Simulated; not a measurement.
## Ge8Br: geometry relaxation (part 1 of 4)

Ge8Br (slab, 18 atoms in the cell), computed with DFT PBE+D3(BJ), scalar-relativistic, plane waves, PAW, no spin polarisation.

The structure derives from an entry of the Crystallography Open Database. The input holds or restrains some coordinates. Forces given for the steps count only the free coordinates. It belongs to a series of runs on one base structure; here: 1 Br2 a cell, upright, over a hollow Ge-Ge-Ge site. Figures and captions count atoms from 1; the log counts them from 0 in places.

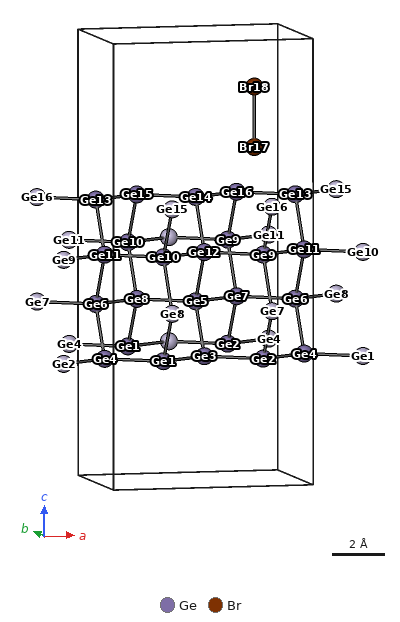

**Figure 1.** The starting structure (ball-and-stick view of the cell of the calculation, with the vacuum cut short, seen slightly off an axis; neighbours outside the cell are drawn fainter; atoms are numbered from 1 in the order of the input). An atom can appear more than once, as a periodic image. Near neighbours in the periodic cell (some may lie outside the picture): Ge has 3 Ge at 2.47 to 2.48 Å; Ge has 4 Ge at 2.47 to 2.52 Å; Br has 1 Br at 2.38 Å.

### Input
```yaml
crystal:
  lattice:
    - [8.0601468051, 0.0, 0.0]
    - [0.0, 5.6993844632, 0.0]
    - [0.0, 0.0, 26.4291101038]
  atoms:
    - { symbol: Ge, position: [0.25, 0.0, 0.302696533] }
    - { symbol: Ge, position: [0.75, 0.0, 0.302696533] }
    - { symbol: Ge, position: [0.5, 0.25, 0.302696533] }
    - { symbol: Ge, position: [0.0, 0.25, 0.302696533] }
    - { symbol: Ge, position: [0.5, 0.5, 0.378939611] }
    - { symbol: Ge, position: [0.0, 0.5, 0.378939611] }
    - { symbol: Ge, position: [0.75, 0.75, 0.378939611] }
    - { symbol: Ge, position: [0.25, 0.75, 0.378939611] }
    - { symbol: Ge, position: [0.75, -0.0021244944, 0.4578515005] }
    - { symbol: Ge, position: [0.25, -0.0021244944, 0.4578515005] }
    - { symbol: Ge, position: [0.0, 0.2521244944, 0.4578515005] }
    - { symbol: Ge, position: [0.5, 0.2521244944, 0.4578515005] }
    - { symbol: Ge, position: [0.0, 0.4985261284, 0.5346261199] }
    - { symbol: Ge, position: [0.5, 0.4985261284, 0.5346261199] }
    - { symbol: Ge, position: [0.25, 0.7514738716, 0.5346261199] }
    - { symbol: Ge, position: [0.75, 0.7514738716, 0.5346261199] }
    - { symbol: Br, position: [0.75, 0.2495087095, 0.6125704772] }
    - { symbol: Br, position: [0.75, 0.2495087095, 0.702774044] }
basis:
  ecutwfc: 420
kpoints:
  mp_grid: { grid: [3, 4, 1] }
hamiltonian:
  xc: pbe
  dispersion: d3bj
scf:
  occupations: { method: gaussian, width: 0.1 }
output:
  forces: true
  eigenvalues: true
  write_density: true
  write_potential: true
  elf: true
  volumetric_format: npy
relax:
  adjacent_minimum: "off"
  f_tol: 0.04
  max_steps: 100
  constraints: [{ sites: [0, 1, 2, 3, 4, 5, 6, 7] }]
efield:
  axis: 3
  dipole_correction: true
  ramp_width: 0.04
```

Run on 4 threads of AMD EPYC (Zen 5), 16 GiB of memory available, shared host.

Launched with:
```bash
dft run input.yaml --threads 4 --pin off --max-ram 12288MiB --backend cpu --events-out ev --progress --plain --runs-dir out
```

### Log
```
Engine: dft, x86_64-unknown-linux-gnu
Pseudopotentials: kind: paw
Pseudopotential: Ge, paw, valence charge 14, recommended cutoff 420 eV (normal), Ge.paw
Pseudopotential: Br, paw, valence charge 7, recommended cutoff 420 eV (normal), Br.paw
Functional definition: PBE
  parameter kappa = 0.804
  parameter beta = 0.06672455060314922
  exchange = pbe_x(kappa = kappa, mu = beta*pi^2/3)
  correlation = pbe_c(beta = beta)
Crystal: 18 atoms, lattice volume = 1214.097 Å³
Basis set: ecut = 420 eV, 23853 PW (Γ), exchange–correlation on 108×80×360 points (8 copies of the dense FFT grid, shifted against one another)
Bands: 143, of which v1, the nominal top of the filled ones, is band 119 counted from 1 (118 counted from 0)
Symmetry: 2 space group operations
Space group: Pm (ITA 6), of the structure as read, at distance tolerance 1.1e-4 Å
k-points: 6 of 12 (time reversal used)
Non-local potential: Ge, projectors of the file, l = 0: 2, l = 1: 2, l = 2: 3, l = 3: 1
Non-local potential: Br, projectors of the file, l = 0: 2, l = 1: 2, l = 2: 2
PAW form: soft (Blöchl's): semilocal exchange-correlation on the pseudo side does not see the compensation charge
PAW one-centre angular grid: Ge, 590 points (default); XC on 64 Gauss nodes
PAW one-centre angular grid: Br, 110 points (default); XC on 64 Gauss nodes
Initial density: superposition of atomic densities (neutral atoms: chi_scale 0, normalization atom), corrected by the library's trained network
Initial wavefunctions: pseudopotential atomic-orbital guess
Functional: x = pbe(κ = 0.804, μ = 0.2195149727645171), c = pbe(β = 0.06672455060314922)
SCF iter   1: F=—  HF=-74283.599246 eV  |F-HF|=—  |Δ(HF+E_count)|=         —  Δρ=3.73e-3  dr2=1.21e0  ethr=1.77e-3  p=-0.142 e·Å  D=-2.12e-2 V/Å  ΔV_dip=0.56 eV  dr2_dipole=6.34e-1  V_vac-E_F(+/−)=5.27/4.71 eV  ⟨swp⟩=7.2  Hψ=3247  notcnv=0  defer=25
efield: sawtooth ramp at fractional position 0.9827 (placed from the atoms, in the widest stretch of the axis that holds none; the zero of the levels goes with the place), width 0.0400; the density the first Hamiltonian is built on has a dipole p = -0.142 e·Å; the dipole correction subtracts the counter field D = -2.12e-2 V/Å, which shifts the + side's vacuum level by +0.56 eV against the − side's; the planar-averaged density in the ramp window peaks in size at 3.0e-5 e/Å³
preconditioner: auto → LDOS  [metal: Δε(μ)=0.090 eV  Ē_g=21.059 eV  σ=0.100 eV  W_gap=0.47  n_scr=182 (ndim 8)  ℏωp=16.4 eV  f_vac=0.596  D(μ)=5.17/eV (n_scr^D=12)  β→1.0]
SCF iter   2: F=—  HF=-74283.556133 eV  |F-HF|=—  |Δ(HF+E_count)|=   4.31e-2  Δρ=2.04e-3  dr2=9.55e-1  ethr=5.07e-4  p=-0.231 e·Å  D=-3.44e-2 V/Å  ΔV_dip=0.91 eV  dr2_dipole=3.47e-1  V_vac-E_F(+/−)=5.47/4.56 eV  ⟨swp⟩=2.0  Hψ=1039  notcnv=0  defer=84
SCF iter   3: F=—  HF=-74283.522407 eV  |F-HF|=—  |Δ(HF+E_count)|=   3.37e-2  Δρ=6.79e-4  dr2=1.06e-1  ethr=4.01e-4  p=-0.208 e·Å  D=-3.10e-2 V/Å  ΔV_dip=0.82 eV  dr2_dipole=4.64e-2  V_vac-E_F(+/−)=5.46/4.64 eV  ⟨swp⟩=2.2  Hψ=855  notcnv=0  defer=84
SCF iter   4: F=—  HF=-74283.519707 eV  |F-HF|=—  |Δ(HF+E_count)|=   2.70e-3  Δρ=2.00e-4  dr2=1.86e-3  ethr=4.44e-5  p=-0.219 e·Å  D=-3.26e-2 V/Å  ΔV_dip=0.86 eV  dr2_dipole=5.23e-4  V_vac-E_F(+/−)=5.48/4.62 eV  ⟨swp⟩=2.0  Hψ=788  notcnv=0  defer=84
SCF iter   5: F=—  HF=-74283.519528 eV  |F-HF|=—  |Δ(HF+E_count)|=   1.79e-4  Δρ=5.45e-5  dr2=2.07e-4  ethr=7.83e-7  p=-0.221 e·Å  D=-3.29e-2 V/Å  ΔV_dip=0.87 eV  dr2_dipole=1.01e-4  V_vac-E_F(+/−)=5.48/4.61 eV  ⟨swp⟩=2.0  Hψ=1086  notcnv=0  defer=47
SCF iter   6: F=-74283.519555 eV  HF=-74283.519554 eV  |F-HF|=6.84e-7  |Δ(HF+E_count)|=   2.54e-5  Δρ=1.64e-5  dr2=7.63e-6  ethr=1.68e-8  p=-0.222 e·Å  D=-3.31e-2 V/Å  ΔV_dip=0.87 eV  dr2_dipole=1.44e-6  V_vac-E_F(+/−)=5.49/4.61 eV  ⟨swp⟩=20.7  Hψ=8440  notcnv=0
SCF 1 converged in 6 iterations: F = -74283.519555 eV  dr2 = 7.63e-6
  greatest PAW one-centre occupation: 0.998 electrons in one spin orbital (limit 2), on the Ge atom at site 15 (counted from 0), in its partial waves of l = 2
relax step   1: F+E_penalty+E_count = -74283.51955455 eV  Δ(F+E_penalty+E_count) = +0.000e0 eV  max|allowed force component| = 8.173e-1 eV/Å  Δτ_max = 0.0000 Å  (6 SCF iters, dr2 threshold 4.00e-5 eV, accepted)
Initial density: handed on by an earlier stage of this run
Initial wavefunctions: those handed on with the density
iter 1 solved again at ethr=3.00e-4 eV; its pass at ethr=3.10e-3 eV (dr2=7.14e-1 eV) is discarded
SCF iter   1: F=—  HF=-74283.713638 eV  |F-HF|=—  |Δ(HF+E_count)|=         —  Δρ=4.05e-3  dr2=8.90e-1  ethr=3.00e-4  p=-0.222 e·Å  D=-3.31e-2 V/Å  ΔV_dip=0.87 eV  dr2_dipole=4.49e-1  V_vac-E_F(+/−)=5.53/4.66 eV  ⟨swp⟩=1.0  Hψ=2551  notcnv=0  defer=89
efield: sawtooth ramp at fractional position 0.9827 (handed on by an earlier solve), width 0.0400; the density the first Hamiltonian is built on has a dipole p = -0.222 e·Å; the dipole correction subtracts the counter field D = -3.31e-2 V/Å, which shifts the + side's vacuum level by +0.87 eV against the − side's; the planar-averaged density in the ramp window peaks in size at 1.2e-5 e/Å³
eigensolver tolerance schedule calibrated: the retry pair's looser diagonalisation under-reported the residual by θ = 0.20 (0.20/decade); ethr = c·dr2/N_el runs at the constant in force after the calibration composes with the one it found (an armed cap, an earlier calibration), c = 2.6e-2
preconditioner: auto → LDOS  [metal: Δε(μ)=0.068 eV  Ē_g=21.051 eV  σ=0.100 eV  W_gap=0.37  n_scr=182 (ndim 8)  ℏωp=16.4 eV  f_vac=0.594  D(μ)=6.56/eV (n_scr^D=18)  β→1.0]
SCF iter   2: F=—  HF=-74283.658094 eV  |F-HF|=—  |Δ(HF+E_count)|=   5.55e-2  Δρ=1.34e-3  dr2=7.57e-2  ethr=9.83e-5  p=-0.330 e·Å  D=-4.92e-2 V/Å  ΔV_dip=1.30 eV  dr2_dipole=2.72e-2  V_vac-E_F(+/−)=5.92/4.62 eV  ⟨swp⟩=2.0  Hψ=1032  notcnv=0  defer=89
SCF iter   3: F=—  HF=-74283.648545 eV  |F-HF|=—  |Δ(HF+E_count)|=   9.55e-3  Δρ=4.05e-4  dr2=5.52e-3  ethr=8.36e-6  p=-0.305 e·Å  D=-4.55e-2 V/Å  ΔV_dip=1.20 eV  dr2_dipole=2.32e-4  V_vac-E_F(+/−)=5.83/4.62 eV  ⟨swp⟩=2.7  Hψ=1342  notcnv=0  defer=89
SCF iter   4: F=—  HF=-74283.647428 eV  |F-HF|=—  |Δ(HF+E_count)|=   1.12e-3  Δρ=8.33e-5  dr2=2.64e-4  ethr=6.10e-7  p=-0.309 e·Å  D=-4.60e-2 V/Å  ΔV_dip=1.22 eV  dr2_dipole=6.56e-5  V_vac-E_F(+/−)=5.84/4.63 eV  ⟨swp⟩=3.8  Hψ=1745  notcnv=0  defer=89
SCF iter   5: F=-74283.647411 eV  HF=-74283.647444 eV  |F-HF|=3.32e-5  |Δ(HF+E_count)|=   1.67e-5  Δρ=2.54e-5  dr2=3.67e-5  ethr=4.61e-9  p=-0.309 e·Å  D=-4.61e-2 V/Å  ΔV_dip=1.22 eV  dr2_dipole=7.34e-6  V_vac-E_F(+/−)=5.84/4.62 eV  ⟨swp⟩=19.8  Hψ=8388  notcnv=0
SCF 2 converged in 5 iterations: F = -74283.647411 eV  dr2 = 3.67e-5
  greatest PAW one-centre occupation: 0.998 electrons in one spin orbital (limit 2), on the Ge atom at site 13 (counted from 0), in its partial waves of l = 2
relax step   2: F+E_penalty+E_count = -74283.64741105 eV  Δ(F+E_penalty+E_count) = -1.279e-1 eV  max|allowed force component| = 4.812e-1 eV/Å  Δτ_max = 0.1926 Å  (5 SCF iters, dr2 threshold 4.18e-5 eV, accepted)
[... from here on the SCF iterations and repeated set-up lines of each step are left out, up to the last step ...]
SCF 3 converged in 6 iterations: F = -74283.746015 eV  dr2 = 2.63e-6
relax step   3: F+E_penalty+E_count = -74283.74601510 eV  Δ(F+E_penalty+E_count) = -9.860e-2 eV  max|allowed force component| = 3.501e-1 eV/Å  Δτ_max = 0.1911 Å  (6 SCF iters, dr2 threshold 1.45e-5 eV, accepted)
SCF 4 converged in 6 iterations: F = -74283.853203 eV  dr2 = 5.19e-6
relax step   4: F+E_penalty+E_count = -74283.85320312 eV  Δ(F+E_penalty+E_count) = -1.072e-1 eV  max|allowed force component| = 4.433e-1 eV/Å  Δτ_max = 0.1952 Å  (6 SCF iters, dr2 threshold 4.25e-5 eV, accepted)
SCF 5 converged in 5 iterations: F = -74283.994761 eV  dr2 = 6.74e-5
relax step   5: F+E_penalty+E_count = -74283.99476123 eV  Δ(F+E_penalty+E_count) = -1.416e-1 eV  max|allowed force component| = 4.317e-1 eV/Å  Δτ_max = 0.1950 Å  (5 SCF iters, dr2 threshold 1.00e-4 eV, accepted)
SCF 6 converged in 6 iterations: F = -74284.108000 eV  dr2 = 2.84e-5
relax step   6: F+E_penalty+E_count = -74284.10800050 eV  Δ(F+E_penalty+E_count) = -1.132e-1 eV  max|allowed force component| = 4.521e-1 eV/Å  Δτ_max = 0.1951 Å  (6 SCF iters, dr2 threshold 1.00e-4 eV, accepted)
SCF 7 converged in 7 iterations: F = -74284.241204 eV  dr2 = 1.34e-5
relax step   7: F+E_penalty+E_count = -74284.24120422 eV  Δ(F+E_penalty+E_count) = -1.332e-1 eV  max|allowed force component| = 2.265e-1 eV/Å  Δτ_max = 0.1924 Å  (7 SCF iters, dr2 threshold 1.00e-4 eV, accepted)
SCF 8 converged in 7 iterations: F = -74284.335151 eV  dr2 = 1.25e-5
relax step   8: F+E_penalty+E_count = -74284.33515068 eV  Δ(F+E_penalty+E_count) = -9.395e-2 eV  max|allowed force component| = 2.401e-1 eV/Å  Δτ_max = 0.1951 Å  (7 SCF iters, dr2 threshold 1.29e-5 eV, accepted)
SCF 9 converged in 7 iterations: F = -74284.375058 eV  dr2 = 1.11e-6
relax step   9: F+E_penalty+E_count = -74284.37505756 eV  Δ(F+E_penalty+E_count) = -3.991e-2 eV  max|allowed force component| = 1.639e-1 eV/Å  Δτ_max = 0.1949 Å  (7 SCF iters, dr2 threshold 1.45e-5 eV, accepted)
SCF 10 converged in 6 iterations: F = -74284.410759 eV  dr2 = 3.05e-6
relax step  10: F+E_penalty+E_count = -74284.41075876 eV  Δ(F+E_penalty+E_count) = -3.570e-2 eV  max|allowed force component| = 1.518e-1 eV/Å  Δτ_max = 0.1951 Å  (6 SCF iters, dr2 threshold 1.25e-5 eV, accepted)
SCF 11 converged in 6 iterations: F = -74284.450589 eV  dr2 = 6.02e-6
relax step  11: F+E_penalty+E_count = -74284.45058924 eV  Δ(F+E_penalty+E_count) = -3.983e-2 eV  max|allowed force component| = 1.875e-1 eV/Å  Δτ_max = 0.1952 Å  (6 SCF iters, dr2 threshold 1.07e-5 eV, accepted)
SCF 12 converged in 4 iterations: F = -74284.499137 eV  dr2 = 2.29e-5
relax step  12: F+E_penalty+E_count = -74284.49913678 eV  Δ(F+E_penalty+E_count) = -4.855e-2 eV  max|allowed force component| = 2.297e-1 eV/Å  Δτ_max = 0.1951 Å  (4 SCF iters, dr2 threshold 3.02e-5 eV, accepted)
SCF 13 converged in 5 iterations: F = -74284.559820 eV  dr2 = 3.67e-6
relax step  13: F+E_penalty+E_count = -74284.55982046 eV  Δ(F+E_penalty+E_count) = -6.068e-2 eV  max|allowed force component| = 2.808e-1 eV/Å  Δτ_max = 0.1951 Å  (5 SCF iters, dr2 threshold 5.27e-5 eV, accepted)
SCF 14 converged in 5 iterations: F = -74284.636320 eV  dr2 = 5.76e-6
relax step  14: F+E_penalty+E_count = -74284.63631993 eV  Δ(F+E_penalty+E_count) = -7.650e-2 eV  max|allowed force component| = 3.349e-1 eV/Å  Δτ_max = 0.1950 Å  (5 SCF iters, dr2 threshold 7.89e-5 eV, accepted)
SCF 15 converged in 4 iterations: F = -74284.730694 eV  dr2 = 5.46e-5
relax step  15: F+E_penalty+E_count = -74284.73069439 eV  Δ(F+E_penalty+E_count) = -9.437e-2 eV  max|allowed force component| = 3.828e-1 eV/Å  Δτ_max = 0.1950 Å  (4 SCF iters, dr2 threshold 1.00e-4 eV, accepted)
SCF 16 converged in 4 iterations: F = -74284.841725 eV  dr2 = 5.30e-5
relax step  16: F+E_penalty+E_count = -74284.84172495 eV  Δ(F+E_penalty+E_count) = -1.110e-1 eV  max|allowed force component| = 4.064e-1 eV/Å  Δτ_max = 0.1950 Å  (4 SCF iters, dr2 threshold 1.00e-4 eV, accepted)
SCF 17 converged in 5 iterations: F = -74284.964987 eV  dr2 = 7.32e-6
relax step  17: F+E_penalty+E_count = -74284.96498721 eV  Δ(F+E_penalty+E_count) = -1.233e-1 eV  max|allowed force component| = 4.475e-1 eV/Å  Δτ_max = 0.1941 Å  (5 SCF iters, dr2 threshold 1.00e-4 eV, accepted)
SCF 18 converged in 5 iterations: F = -74285.080466 eV  dr2 = 1.93e-5
relax step  18: F+E_penalty+E_count = -74285.08046626 eV  Δ(F+E_penalty+E_count) = -1.155e-1 eV  max|allowed force component| = 3.624e-1 eV/Å  Δτ_max = 0.1952 Å  (5 SCF iters, dr2 threshold 1.00e-4 eV, accepted)
SCF 19 converged in 5 iterations: F = -74285.172406 eV  dr2 = 3.38e-5
relax step  19: F+E_penalty+E_count = -74285.17240582 eV  Δ(F+E_penalty+E_count) = -9.194e-2 eV  max|allowed force component| = 4.916e-1 eV/Å  Δτ_max = 0.1953 Å  (5 SCF iters, dr2 threshold 8.61e-5 eV, accepted)
SCF 20 converged in 5 iterations: F = -74285.249987 eV  dr2 = 7.43e-5
relax step  20: F+E_penalty+E_count = -74285.24998700 eV  Δ(F+E_penalty+E_count) = -7.758e-2 eV  max|allowed force component| = 3.210e-1 eV/Å  Δτ_max = 0.1948 Å  (5 SCF iters, dr2 threshold 1.00e-4 eV, accepted)
SCF 21 converged in 6 iterations: F = -74285.319915 eV  dr2 = 8.77e-6
relax step  21: F+E_penalty+E_count = -74285.31991534 eV  Δ(F+E_penalty+E_count) = -6.993e-2 eV  max|allowed force component| = 2.786e-1 eV/Å  Δτ_max = 0.1905 Å  (6 SCF iters, dr2 threshold 4.39e-5 eV, accepted)
SCF 22 converged in 6 iterations: F = -74285.360992 eV  dr2 = 4.35e-6
relax step  22: F+E_penalty+E_count = -74285.36099189 eV  Δ(F+E_penalty+E_count) = -4.108e-2 eV  max|allowed force component| = 5.611e-1 eV/Å  Δτ_max = 0.1949 Å  (6 SCF iters, dr2 threshold 3.31e-5 eV, accepted)
SCF 23 converged in 6 iterations: F = -74285.437515 eV  dr2 = 1.41e-5
relax step  23: F+E_penalty+E_count = -74285.43751481 eV  Δ(F+E_penalty+E_count) = -7.652e-2 eV  max|allowed force component| = 3.401e-1 eV/Å  Δτ_max = 0.1952 Å  (6 SCF iters, dr2 threshold 1.00e-4 eV, accepted)
SCF 24 converged in 6 iterations: F = -74285.495715 eV  dr2 = 1.06e-5
relax step  24: F+E_penalty+E_count = -74285.49571481 eV  Δ(F+E_penalty+E_count) = -5.820e-2 eV  max|allowed force component| = 2.278e-1 eV/Å  Δτ_max = 0.1949 Å  (6 SCF iters, dr2 threshold 4.25e-5 eV, accepted)
SCF 25 converged in 6 iterations: F = -74285.532556 eV  dr2 = 7.22e-6
relax step  25: F+E_penalty+E_count = -74285.53255556 eV  Δ(F+E_penalty+E_count) = -3.684e-2 eV  max|allowed force component| = 1.230e-1 eV/Å  Δτ_max = 0.1976 Å  (6 SCF iters, dr2 threshold 1.91e-5 eV, accepted)
SCF 26 converged in 7 iterations: F = -74285.543552 eV  dr2 = 1.56e-6
relax step  26: F+E_penalty+E_count = -74285.54355215 eV  Δ(F+E_penalty+E_count) = -1.100e-2 eV  max|allowed force component| = 5.976e-2 eV/Å  Δτ_max = 0.1251 Å  (7 SCF iters, dr2 threshold 4.41e-6 eV, accepted)
SCF 27 converged in 9 iterations: F = -74285.547270 eV  dr2 = 1.96e-8
relax step  27: F+E_penalty+E_count = -74285.54727025 eV  Δ(F+E_penalty+E_count) = -3.718e-3 eV  max|allowed force component| = 1.016e-1 eV/Å  Δτ_max = 0.0718 Å  (9 SCF iters, accepted)
SCF 28 converged in 6 iterations: F = -74285.548970 eV  dr2 = 2.27e-6
relax step  28: F+E_penalty+E_count = -74285.54897016 eV  Δ(F+E_penalty+E_count) = -1.700e-3 eV  max|allowed force component| = 2.672e-2 eV/Å  Δτ_max = 0.0417 Å  (6 SCF iters, dr2 threshold 2.44e-6 eV, accepted)
iter 1 solved again at ethr=9.53e-10 eV; its pass at ethr=3.10e-3 eV (dr2=2.27e-6 eV) is discarded
SCF iter   1: F=—  HF=-74285.548929 eV  |F-HF|=—  |Δ(HF+E_count)|=         —  Δρ=7.40e-6  dr2=2.27e-6  ethr=9.53e-10  p=-0.217 e·Å  D=-3.23e-2 V/Å  ΔV_dip=0.85 eV  dr2_dipole=4.11e-7  V_vac-E_F(+/−)=5.49/4.63 eV  ⟨swp⟩=1.0  Hψ=2028  notcnv=0
efield: sawtooth ramp at fractional position 0.9827 (handed on by an earlier solve), width 0.0400; the density the first Hamiltonian is built on has a dipole p = -0.217 e·Å; the dipole correction subtracts the counter field D = -3.23e-2 V/Å, which shifts the + side's vacuum level by +0.85 eV against the − side's; the planar-averaged density in the ramp window peaks in size at 1.2e-5 e/Å³
preconditioner: auto → LDOS  [metal: Δε(μ)=0.019 eV  Ē_g=21.133 eV  σ=0.100 eV  W_gap=0.11  n_scr=182 (ndim 8)  ℏωp=16.4 eV  f_vac=0.603  D(μ)=15.83/eV (n_scr^D=80)  β→1.0]
SCF iter   2: F=—  HF=-74285.548972 eV  |F-HF|=—  |Δ(HF+E_count)|=   4.29e-5  Δρ=3.62e-6  dr2=6.62e-7  ethr=9.53e-10  p=-0.217 e·Å  D=-3.23e-2 V/Å  ΔV_dip=0.85 eV  dr2_dipole=1.29e-7  V_vac-E_F(+/−)=5.49/4.63 eV  ⟨swp⟩=2.0  Hψ=1023  notcnv=0
SCF iter   3: F=—  HF=-74285.548972 eV  |F-HF|=—  |Δ(HF+E_count)|=   1.52e-7  Δρ=3.24e-6  dr2=2.84e-7  ethr=2.78e-10  p=-0.217 e·Å  D=-3.23e-2 V/Å  ΔV_dip=0.85 eV  dr2_dipole=2.30e-8  V_vac-E_F(+/−)=5.49/4.63 eV  ⟨swp⟩=2.0  Hψ=1482  notcnv=0
SCF iter   4: F=-74285.548972 eV  HF=-74285.548972 eV  |F-HF|=1.30e-8  |Δ(HF+E_count)|=   9.24e-8  Δρ=7.61e-7  dr2=2.77e-8  ethr=4.20e-11  p=-0.217 e·Å  D=-3.23e-2 V/Å  ΔV_dip=0.85 eV  dr2_dipole=3.76e-9  V_vac-E_F(+/−)=5.49/4.63 eV  ⟨swp⟩=11.2  Hψ=6451  notcnv=0
WARN: dispersion: an atom stands within reach of a switch of its C6 between two reference coordination numbers of its element: through that C6 alone, e_disp changes by 0.025 eV or more while the distances to its neighbours run over a stretch of 0.05 Å that contains this geometry (sites counted from 0 in the run's list of atoms or, in a supercell that it derives, in that cell's: here a list of 18) — site 8 (Ge): coordination number 3.463 (about 3.24 to 3.69 with every neighbour 0.05 Å farther or nearer), switch near 3.408 between the references 3.897 (weight 0.61) and 2.919 (weight 0.39), e_disp changing by some 0.03 eV. This is how the published method behaves, and the energy and the forces stay consistent. Where you compare this geometry's total energy with another's, compare their components.e_disp too, and, where the geometries are yours to choose, keep both on one side of the switch, which a site's coordination number tells: a relaxation that ends in reach of it can search the other side under relax.adjacent_minimum: search, except where no move that the cell, the constraints and the symmetry allow carries the atom there
SCF 29 converged in 4 iterations: F = -74285.548972 eV  dr2 = 2.77e-8
relax step  29: F+E_penalty+E_count = -74285.54897215 eV  Δ(F+E_penalty+E_count) = -1.989e-6 eV  max|allowed force component| = 2.667e-2 eV/Å  Δτ_max = 0.0000 Å  (4 SCF iters, accepted)
```

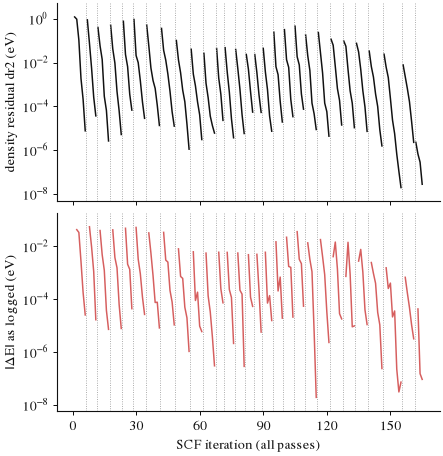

**Figure 2.** Convergence of the self-consistent field: density residual dr2 and size of the energy change against the SCF iteration. The dotted lines part the SCF passes of the relaxation: geometry steps, rejected trials and re-solves on a re-selected basis. The 29 passes take 4 to 9 iterations each, 165 in all.

Cost: the PBE+D3(BJ) relaxation behind this (18 atoms in its input) needed 4.4 min (wall time) on 4 threads of AMD EPYC 9R45 (Zen 5). The machine was shared, and the program was a development build.
